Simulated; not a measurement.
## Geometry relaxation of Li

Li (interface cell, 12 atoms in the cell), computed with DFT PBEsol, scalar-relativistic, plane waves, PAW, no spin polarisation.

The structure derives from an entry of the Crystallography Open Database. It belongs to a series of runs on one base structure; here: symmetric tilt boundary Sigma 3 (1 1 1), mirror on a plane, shift [0, 0].

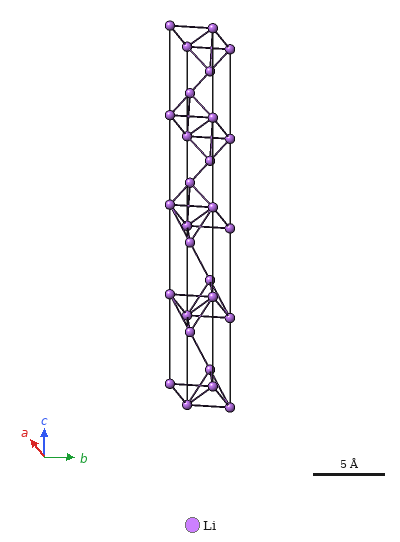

Fig. 1: The structure as given in the input (ball-and-stick view of the cell of the calculation, seen at an oblique angle). Near neighbours in the crystal (not all of them lie inside the picture): Li has 12 Li at 3.05 Å.

Input file:
```yaml
crystal:
  lattice:
    - [3.0534023717, 0.0, 0.0]
    - [-1.5267011859, 2.6443240219, 0.0]
    - [0.0, 0.0, 29.9171111603]
  atoms:
    - { symbol: Li, position: [0.0, 0.0, 0.0] }
    - { symbol: Li, position: [0.3333333333, 0.6666666667, 0.0833333333] }
    - { symbol: Li, position: [0.6666666667, 0.3333333333, 0.1666666667] }
    - { symbol: Li, position: [0.0, 0.0, 0.25] }
    - { symbol: Li, position: [0.3333333333, 0.6666666667, 0.3333333333] }
    - { symbol: Li, position: [0.6666666667, 0.3333333333, 0.4166666667] }
    - { symbol: Li, position: [0.3333333333, 0.6666666667, 0.9166666667] }
    - { symbol: Li, position: [0.6666666667, 0.3333333333, 0.8333333333] }
    - { symbol: Li, position: [0.0, 0.0, 0.75] }
    - { symbol: Li, position: [0.3333333333, 0.6666666667, 0.6666666667] }
    - { symbol: Li, position: [0.6666666667, 0.3333333333, 0.5833333333] }
    - { symbol: Li, position: [0.0, 0.0, 0.5] }
basis:
  ecutwfc: 420
kpoints:
  mp_grid: { grid: [12, 12, 2] }
hamiltonian:
  xc: pbesol
scf:
  occupations: { method: gaussian, width: 0.1 }
output:
  forces: true
  stress: true
  eigenvalues: true
  populations: true
  write_density: true
  write_potential: true
  elf: true
  volumetric_format: npy
relax:
  adjacent_minimum: "off"
  f_tol: 0.02
  max_steps: 60
  cell: { fix: [a, b, alpha, beta, gamma], stress_tol: 0.1 }
```

Run on 2 threads of Arm Neoverse V2, 24 GiB of memory available, shared host.

Launched with:
```bash
dft run input.yaml --threads 2 --pin off --max-ram 5120MiB --backend cpu --events-out ev --progress --plain --runs-dir out
```

What the program printed:
```
Engine: dft, aarch64-unknown-linux-gnu
Pseudopotentials: kind: paw
Pseudopotential: Li, paw, valence charge 3, recommended cutoff 420 eV (normal), Li.paw
Functional definition: PBEsol
  exchange = pbesol_x
  correlation = pbesol_c
Crystal: 12 atoms, lattice volume = 241.556 Å³
Basis set: ecut = 420 eV, 4695 PW (Γ), exchange–correlation on 48×48×400 points (8 copies of the dense FFT grid, shifted against one another)
Bands: 30, of which v1, the nominal top of the filled ones, is band 18 counted from 1 (17 counted from 0)
Symmetry: 24 space group operations
Space group: P63/mmc (ITA 194), of the structure as read, at distance tolerance 6.2e-5 Å
k-points: 38 of 288
Non-local potential: Li, projectors of the file, l = 0: 3, l = 1: 2, l = 2: 1
PAW form: soft (Blöchl's): semilocal exchange-correlation on the pseudo side does not see the compensation charge
PAW one-centre angular grid: Li, 110 points (default); XC on 64 Gauss nodes
Initial density: superposition of atomic densities (neutral atoms: chi_scale 0, normalization atom), corrected by the library's trained network
Initial wavefunctions: pseudopotential atomic-orbital guess
Functional: x = pbesol(κ = 0.804, μ = 0.12345679012345678), c = pbesol(β = 0.046)
SCF iter   1: F=—  HF=-2436.027529 eV  |F-HF|=—  |Δ(HF+E_count)|=         —  Δρ=1.47e-3  dr2=2.03e-3  ethr=1.77e-3  ⟨swp⟩=8.8  Hψ=6688  notcnv=0  defer=21
preconditioner: auto → Kerker (q_TF=auto, 1.987 Å⁻¹)  [metal: Δε(μ)=0.024 eV  Ē_g=4.105 eV  σ=0.100 eV  W_gap=0.13  n_scr=18 (ndim 8)  ℏωp=8.3 eV  f_vac=0.000  D(μ)=5.74/eV (n_scr^D=18)]
SCF iter   2: F=—  HF=-2436.021675 eV  |F-HF|=—  |Δ(HF+E_count)|=   5.85e-3  Δρ=6.54e-4  dr2=3.93e-4  ethr=5.63e-6  ⟨swp⟩=2.0  Hψ=1908  notcnv=0  defer=23
SCF iter   3: F=—  HF=-2436.020585 eV  |F-HF|=—  |Δ(HF+E_count)|=   1.09e-3  Δρ=7.24e-5  dr2=1.63e-5  ethr=1.09e-6  ⟨swp⟩=2.0  Hψ=1635  notcnv=0  defer=23
SCF iter   4: F=—  HF=-2436.020579 eV  |F-HF|=—  |Δ(HF+E_count)|=   5.75e-6  Δρ=2.80e-5  dr2=2.28e-6  ethr=4.53e-8  ⟨swp⟩=1.0  Hψ=948  notcnv=0  defer=23
SCF iter   5: F=—  HF=-2436.020579 eV  |F-HF|=—  |Δ(HF+E_count)|=   3.39e-7  Δρ=3.54e-6  dr2=1.13e-7  ethr=6.35e-9  ⟨swp⟩=1.9  Hψ=1241  notcnv=0  defer=23
SCF iter   6: F=-2436.020579 eV  HF=-2436.020579 eV  |F-HF|=2.23e-9  |Δ(HF+E_count)|=   5.52e-9  Δρ=4.98e-7  dr2=3.07e-9  ethr=2.78e-10  ⟨swp⟩=10.5  Hψ=5430  notcnv=0
SCF 1 converged in 6 iterations: F = -2436.020579 eV  dr2 = 3.07e-9
  greatest PAW one-centre occupation: 0.999 electrons in one spin orbital (limit 2), on the Li atom at site 11 (counted from 0), in its partial waves of l = 0
relax step   1: F+E_penalty+E_count = -2436.02057927 eV  Δ(F+E_penalty+E_count) = +0.000e0 eV  max|allowed force component| = 3.274e-4 eV/Å  Δτ_max = 0.0000 Å  P = +0.043 GPa  Ω = 241.556 Å³  fix = [a, b, alpha, beta, gamma]  reactions: a +0.085, b +0.085 GPa  (6 SCF iters, dr2 threshold 1.00e-7 eV, accepted)
Initial density: handed on by an earlier stage of this run
Initial wavefunctions: pseudopotential atomic-orbital guess (no wavefunctions were taken with the density)
iter 1 solved again at ethr=1.43e-7 eV; its pass at ethr=3.10e-3 eV (dr2=5.15e-5 eV) is discarded
SCF iter   1: F=—  HF=-2436.020586 eV  |F-HF|=—  |Δ(HF+E_count)|=         —  Δρ=9.51e-7  dr2=7.33e-9  ethr=1.43e-7  ⟨swp⟩=2.3  Hψ=8918  notcnv=0
eigensolver tolerance schedule: the retry pair's looser diagonalisation over-reported the residual by 7023.00 of it (diagonalisation noise at 0.48 of the residual, at the tolerance the schedule requests for it); recorded, not acted on — ethr = c·dr2/N_el stays at c = 1.0e-1
preconditioner: auto → Kerker (q_TF=auto, 1.987 Å⁻¹)  [metal: Δε(μ)=0.023 eV  Ē_g=4.105 eV  σ=0.100 eV  W_gap=0.13  n_scr=18 (ndim 8)  ℏωp=8.3 eV  f_vac=0.000  D(μ)=5.73/eV (n_scr^D=18)]
SCF iter   2: F=—  HF=-2436.020579 eV  |F-HF|=—  |Δ(HF+E_count)|=   7.21e-6  Δρ=4.73e-7  dr2=1.37e-9  ethr=2.04e-11  ⟨swp⟩=2.2  Hψ=1877  notcnv=0
SCF iter   3: F=—  HF=-2436.020579 eV  |F-HF|=—  |Δ(HF+E_count)|=  1.51e-10  Δρ=3.06e-7  dr2=5.14e-10  ethr=1.33e-12  ⟨swp⟩=7.6  Hψ=4578  notcnv=0
SCF iter   4: F=-2436.020579 eV  HF=-2436.020579 eV  |F-HF|=1.82e-12  |Δ(HF+E_count)|=  7.41e-11  Δρ=4.92e-8  dr2=1.10e-11  ethr=1.33e-12  ⟨swp⟩=4.3  Hψ=3424  notcnv=0
SCF 2 converged in 4 iterations: F = -2436.020579 eV  dr2 = 1.10e-11
relax step   2: F+E_penalty+E_count = -2436.02057927 eV  Δ(F+E_penalty+E_count) = -2.186e-9 eV  max|allowed force component| = 3.318e-4 eV/Å  Δτ_max = 0.0000 Å  P = +0.043 GPa  Ω = 241.556 Å³  fix = [a, b, alpha, beta, gamma]  reactions: a +0.085, b +0.085 GPa  stress off target by 3.92e-2 GPa on what of the cell is left free  SCF on the basis re-selected at this cell (its energy is not comparable with the rows above)  (4 SCF iters)
```

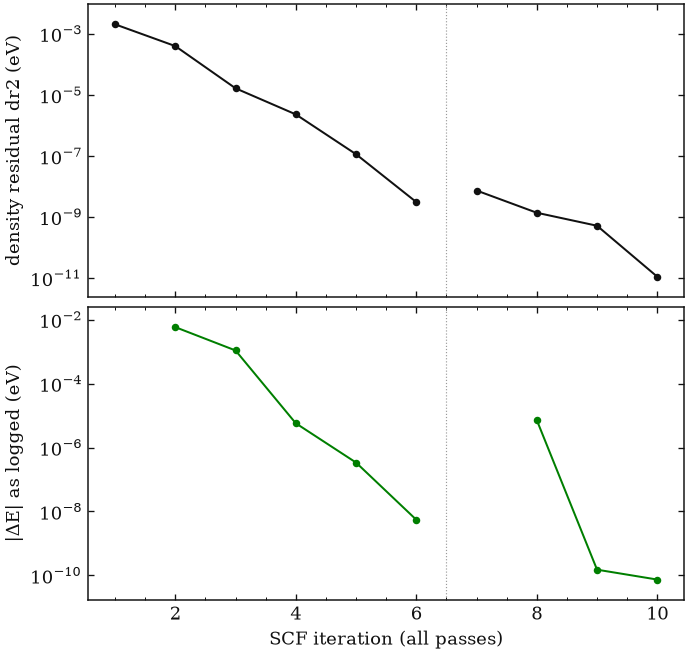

Fig. 2: Convergence of the self-consistent field: density residual dr2 and size of the energy change against the SCF iteration. The dotted lines part the SCF passes of the relaxation: geometry steps, rejected trials and re-solves on a re-selected basis. The passes take 6 and 4 iterations.

```
basis re-selected at this cell: Δ(F+E_penalty+E_count) = -2.186e-9 eV, ΔP = +0.000 GPa vs the last step (what re-selecting the basis moved, of the pressure what is left beyond the Pulay correction that the steps carried, after the strain that the cell walked since its last selection, with what the two solves' SCF thresholds leave and, on support functions, any second-order correction that the steps lacked; it is no measure of the basis error at this ecutwfc). This SCF's stress stands 3.92e-2 GPa from its target on what of the cell is left free (relax.cell.stress_tol is 1.00e-1 GPa) and its largest allowed force component is 3.32e-4 eV/Å (relax.f_tol is 2.00e-2 eV/Å): within both
SCF converged after 4 iterations
Free energy (F): -2436.020579 eV
Harris-Foulkes:  -2436.020579 eV  (|F-HF|=1.82e-12)
Internal energy: -2435.991939 eV  (E = F + TS)
E sigma→0 (E₀):  -2436.006259 eV
Entropy (-TS):   -0.028640 eV (-2.387 meV/atom)
Fermi energy:    0.999091 eV
--- Per-component energies (eV) ---
  E_band       = -1080.866198
  E_kinetic    = 254.285937
  E_local      = -1581.215835  (includes V_loc(G=0)·N_el)
  E_nonlocal   = -398.325303
  E_hartree    = 468.758461
  E_xc         = -118.814100
  E_vxc        = -153.834482  (∫ρ·V_xc dr)
  E_paw        = -235.080730  (= ΣΔE_a)
  E_vpaw       = -139.293547  (= ΣTr[D̂ρ^β])
  E_aug_tail   = 0.000114  (compensation charges beyond the density's cutoff)
  E_ewald      = -825.600483
  E_smearing   = -0.028640  (= −TS)
  E_closure    = 0.000000  (closes the sum)
  Σ components = -2436.020579   (vs F -2436.020579, Δ=0.00e0)
--- Forces (eV/Å), atoms counted from 1 ---
  atom   1  Li     0.00000000    -0.00000000     0.00000000
  atom   2  Li    -0.00000000     0.00000000     0.00033179
  atom   3  Li    -0.00000000     0.00000000     0.00008956
  atom   4  Li     0.00000000     0.00000000     0.00000000
  atom   5  Li     0.00000000    -0.00000000    -0.00008956
  atom   6  Li     0.00000000    -0.00000000    -0.00033179
  atom   7  Li    -0.00000000     0.00000000    -0.00033179
  atom   8  Li    -0.00000000     0.00000000    -0.00008956
  atom   9  Li     0.00000000     0.00000000     0.00000000
  atom  10  Li     0.00000000    -0.00000000     0.00008956
  atom  11  Li     0.00000000    -0.00000000     0.00033179
  atom  12  Li    -0.00000000     0.00000000     0.00000000
  max |Σ_I F_I| component: 4.63e-18 eV/Å
--- Stress (GPa, compression-positive) ---
        0.084839      -0.000000       0.000000
        0.000000       0.084839       0.000000
        0.000000       0.000000      -0.039235
  P = ⅓ Tr σ = 0.0435 GPa (0.435 kbar)
--- Band table (eV; the first three rows and the last of 38) ---
  k-point 0: bands = ["-44.8816", "-44.8804", "-44.8801", "-44.8770", "-44.8764", "-44.8719", "-44.8718", "-44.8672", "-44.8667", "-44.8635", "-44.8632", "-44.8620", "-2.5299", "-2.4056", "-2.4053", "-2.0323", "-2.0321", "-1.4129", "-1.4126", "-0.5651", "-0.5647", "0.4190", "0.4194", "1.0251", "3.9862", "4.8906", "4.8910", "6.7635", "6.7642", "9.0641"]
  k-point 1: bands = ["-44.8813", "-44.8813", "-44.8787", "-44.8787", "-44.8743", "-44.8743", "-44.8693", "-44.8693", "-44.8649", "-44.8649", "-44.8623", "-44.8623", "-2.4988", "-2.4988", "-2.2499", "-2.2499", "-1.7528", "-1.7528", "-1.0148", "-1.0148", "-0.0763", "-0.0763", "0.8420", "0.8420", "4.2441", "4.2441", "5.7580", "5.7580", "7.8726", "7.8726"]
  k-point 2: bands = ["-44.8804", "-44.8793", "-44.8790", "-44.8759", "-44.8754", "-44.8710", "-44.8709", "-44.8665", "-44.8660", "-44.8629", "-44.8626", "-44.8615", "-2.4193", "-2.2947", "-2.2944", "-1.9203", "-1.9202", "-1.2989", "-1.2985", "-0.4462", "-0.4458", "0.5493", "0.5497", "1.1715", "4.0286", "4.9472", "4.9480", "6.8248", "6.8263", "9.1125"]
  k-point 37: bands = ["-44.8578", "-44.8578", "-44.8578", "-44.8578", "-44.8574", "-44.8574", "-44.8574", "-44.8574", "-44.8571", "-44.8571", "-44.8565", "-44.8565", "2.6085", "2.6085", "2.7747", "2.7747", "2.7850", "2.7850", "2.7861", "2.7861", "2.7968", "2.7968", "3.2504", "3.2504", "3.5005", "3.5005", "4.3471", "4.3471", "4.3650", "4.3650"]
--- Relaxed structure (1 steps of the walk, 1 accepted, 1 SCFs on fresh bases) ---
  F+E_penalty+E_count = -2436.02057927 eV   max|allowed force component| = 3.318e-4 eV/Å   (the final SCF, on the basis selected at the relaxed cell)
  cell:  # Å, volume = 241.5563 Å³
    - [3.0534023717185588, 2.8867635671072717e-11, 0.0]
    - [-1.5267011858842794, 2.644324021869494, 0.0]
    - [0.0, 0.0, 29.9171111603]
  atoms:
    - { symbol: Li, position: [0.0, 0.0, 0.0] }
    - { symbol: Li, position: [0.3333333333333333, 0.6666666666666666, 0.08333333329999999] }
    - { symbol: Li, position: [0.6666666666666666, 0.3333333333333333, 0.1666666667] }
    - { symbol: Li, position: [0.0, 0.0, 0.24999999999999997] }
    - { symbol: Li, position: [0.3333333333333333, 0.6666666666666666, 0.3333333332999999] }
    - { symbol: Li, position: [0.6666666666666666, 0.3333333333333333, 0.41666666669999997] }
    - { symbol: Li, position: [0.3333333333333333, 0.6666666666666666, 0.9166666666999999] }
    - { symbol: Li, position: [0.6666666666666666, 0.3333333333333333, 0.8333333333] }
    - { symbol: Li, position: [0.0, 0.0, 0.75] }
    - { symbol: Li, position: [0.3333333333333333, 0.6666666666666666, 0.6666666666999999] }
    - { symbol: Li, position: [0.6666666666666666, 0.3333333333333333, 0.5833333332999999] }
    - { symbol: Li, position: [0.0, 0.0, 0.49999999999999994] }
--- Löwdin populations: 12 sites ---
  site symbol       q [e]
     0     Li      2.9142
     1     Li      2.9057
     2     Li      2.9064
     3     Li      2.9070
     4     Li      2.9064
     5     Li      2.9057
     6     Li      2.9057
     7     Li      2.9064
     8     Li      2.9070
     9     Li      2.9064
    10     Li      2.9057
    11     Li      2.9142
  spilling = 0.030809 (of n_electrons = 36.000000)
```

File populations.tsv:
```
# site	symbol	l	j	q
# orbitals = lowdin
# n_electrons = 36.000000
# spilling = 0.030809
0	Li	0_1S	-	1.978035
0	Li	0_2S	-	0.936193
1	Li	0_1S	-	1.977879
1	Li	0_2S	-	0.927871
2	Li	0_1S	-	1.977880
2	Li	0_2S	-	0.928488
3	Li	0_1S	-	1.977888
3	Li	0_2S	-	0.929084
4	Li	0_1S	-	1.977880
4	Li	0_2S	-	0.928488
5	Li	0_1S	-	1.977879
5	Li	0_2S	-	0.927871
6	Li	0_1S	-	1.977879
6	Li	0_2S	-	0.927871
7	Li	0_1S	-	1.977880
7	Li	0_2S	-	0.928488
8	Li	0_1S	-	1.977888
8	Li	0_2S	-	0.929084
9	Li	0_1S	-	1.977880
9	Li	0_2S	-	0.928488
10	Li	0_1S	-	1.977879
10	Li	0_2S	-	0.927871
11	Li	0_1S	-	1.978035
11	Li	0_2S	-	0.936193
```

Trajectory as extended XYZ (Å, eV, eV/Å), 2 frames, from step=1 to step=2:
```
12
Lattice="3.0534 0.0000 0.0000 -1.5267 2.6443 0.0000 0.0000 0.0000 29.9171" Properties=species:S:1:pos:R:3:forces:R:3 step=1 energy=-2436.02058 pressure_GPa=0.04
Li    0.0000    0.0000    0.0000    0.0000   0.0000   0.0000
Li    0.0000    1.7629    2.4931    0.0000   0.0000   0.0003
Li    1.5267    0.8814    4.9862    0.0000   0.0000   0.0001
Li    0.0000    0.0000    7.4793    0.0000   0.0000   0.0000
Li    0.0000    1.7629    9.9724    0.0000   0.0000  -0.0001
Li    1.5267    0.8814   12.4655    0.0000   0.0000  -0.0003
Li    0.0000    1.7629   27.4240    0.0000   0.0000  -0.0003
Li    1.5267    0.8814   24.9309    0.0000   0.0000  -0.0001
Li    0.0000    0.0000   22.4378    0.0000   0.0000   0.0000
Li    0.0000    1.7629   19.9447    0.0000   0.0000   0.0001
Li    1.5267    0.8814   17.4516    0.0000   0.0000   0.0003
Li    0.0000    0.0000   14.9586    0.0000   0.0000   0.0000
12
Lattice="3.0534 0.0000 0.0000 -1.5267 2.6443 0.0000 0.0000 0.0000 29.9171" Properties=species:S:1:pos:R:3:forces:R:3 step=2 energy=-2436.02058 pressure_GPa=0.04
Li    0.0000    0.0000    0.0000    0.0000   0.0000   0.0000
Li    0.0000    1.7629    2.4931    0.0000   0.0000   0.0003
Li    1.5267    0.8814    4.9862    0.0000   0.0000   0.0001
Li    0.0000    0.0000    7.4793    0.0000   0.0000   0.0000
Li    0.0000    1.7629    9.9724    0.0000   0.0000  -0.0001
Li    1.5267    0.8814   12.4655    0.0000   0.0000  -0.0003
Li    0.0000    1.7629   27.4240    0.0000   0.0000  -0.0003
Li    1.5267    0.8814   24.9309    0.0000   0.0000  -0.0001
Li    0.0000    0.0000   22.4378    0.0000   0.0000   0.0000
Li    0.0000    1.7629   19.9447    0.0000   0.0000   0.0001
Li    1.5267    0.8814   17.4516    0.0000   0.0000   0.0003
Li    0.0000    0.0000   14.9586    0.0000   0.0000   0.0000
```

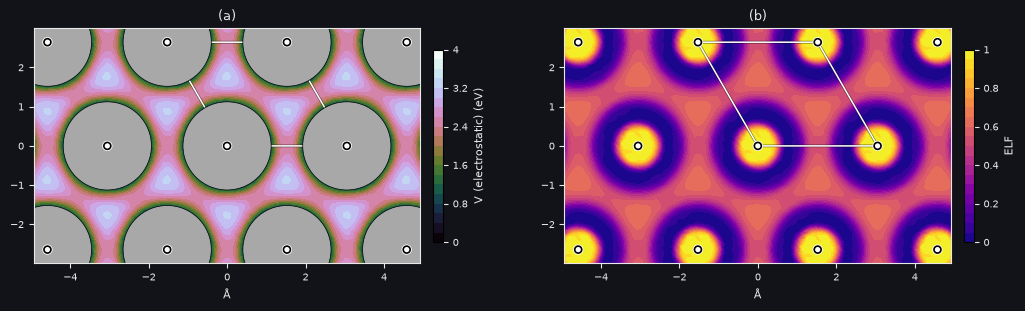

Fig. 3: (a) electrostatic potential energy of an electron; (b) electron localisation function on the (001) plane of the calculation cell. Circles mark the nuclei in the plane (Li). Grey discs, where drawn, cover atomic cores. The plane passes through Li nuclei. Li–Li (3.05 Å): the ELF is about 0.50 at the midpoint, as expected for nearly free electrons, as in a simple metal. The ELF has a maximum of about 0.65 in the space between the atoms. The strong features right at Li lie inside the PAW spheres (semicore, d or f shells) and say nothing about bonding. Outside the cores the potential energy rises away from the atoms and is highest about 1.8 Å from the nearest atoms; outside the discs it spans about 2 eV, and its zero is arbitrary. Core electrons are frozen (PAW), so the fields are smoothed inside the atomic spheres.

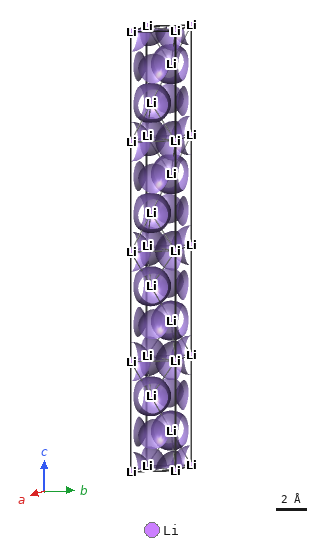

Fig. 4: Isosurface of the electron localisation function at 0.5 (purple), seen slightly off an axis. Only the valence region is drawn (cores and ρ < 0.01 e/Å³ removed). Sticks mark near contacts. The outline is the calculation cell. Along the contacts the grid gives the following. Li–Li (3.05 Å): the ELF is about 0.55 at the midpoint, as expected for metallic bonding.

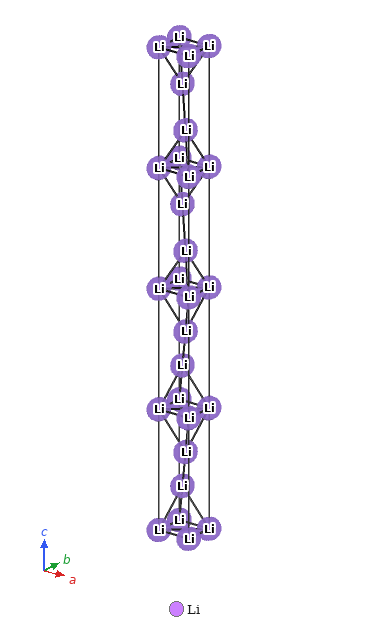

Fig. 5: Isosurface of the valence pseudo-density at 0.1 e/Å³ (purple), seen slightly off an axis. Sticks mark near contacts. The outline is the calculation cell. At this value the density breaks into separate islands; it holds about 65 % of the electrons treated as valence (semicore included). It is pinched off along the Li–Li (3.05 Å) contacts. On the grid the lowest density along these lines, outside the cores, is 0.05 e/Å³ (Li–Li, 3.05 Å).

Summary:

- outcome: converged
- electrons treated: 36
- free energy: −2436.0206 eV
- Fermi energy: 0.999 eV
- gap on the k-point mesh: none (metallic)
- final volume: 241.56 Å³
- largest force (length of the vector) at the end: under 0.001 eV/Å
- wall time: 15 s (CPU time 28 s)
- peak memory: 0.57 GiB
